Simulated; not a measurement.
# RuF₃: which moments are parallel?

RuF₃, triclinic, space group P1̄ (No. 2). Collinear spins, PBEsol+U. Arrows show the moments; their direction in space is only a way to draw them. Other atoms are drawn small. Thin lines mark a cell that repeats in the calculation.

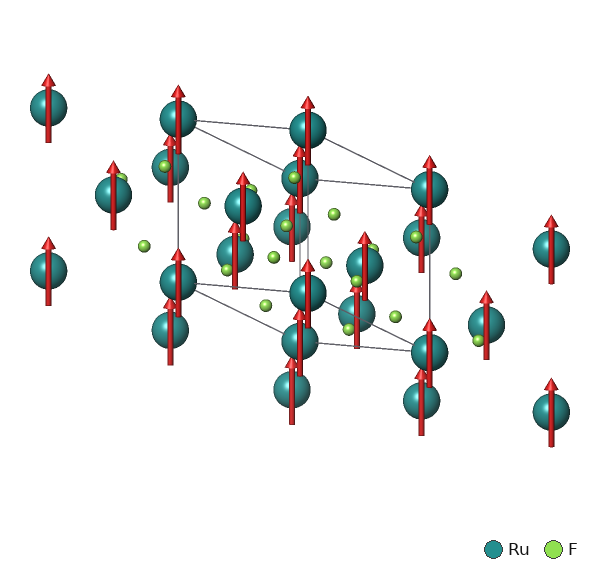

The Ru atoms carry 0.62 μB each, as the program attributes them to the atoms. All Ru moments point the same way: the order is ferromagnetic. One run doesn't tell whether another order has a lower energy.

Run time: 56 s on 4 threads of Arm Neoverse V1, shared host (SCF, PBEsol+U, spin-polarised, RuF3, 8 atoms, k-mesh 8×8×6, cutoff 420 eV).
